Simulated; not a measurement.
# Ca₃SbN seen along its three axes

Ca₃SbN in the tetragonal space group I4/mmm, a = 8.445 Å and c = 12.040 Å. This is the relaxed structure, by PBEsol.

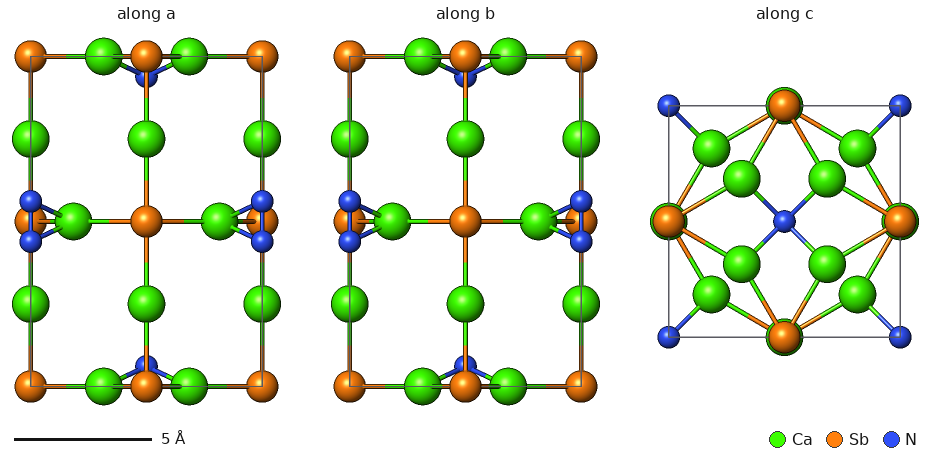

Down c the outline of the cell is a square, 8.44 Å on a side. The other two views show the cell's height c = 12.04 Å.

Atoms that lie behind one another merge in such a view: the 42 balls drawn show at 27 places down a, 27 places down b and 17 places down c.

The run (cell relaxation, PBEsol, Ca3SbN, 10 atoms, k-mesh 6×6×6, cutoff 420 eV) took 37 s on 4 threads of Arm Neoverse V1, shared host.
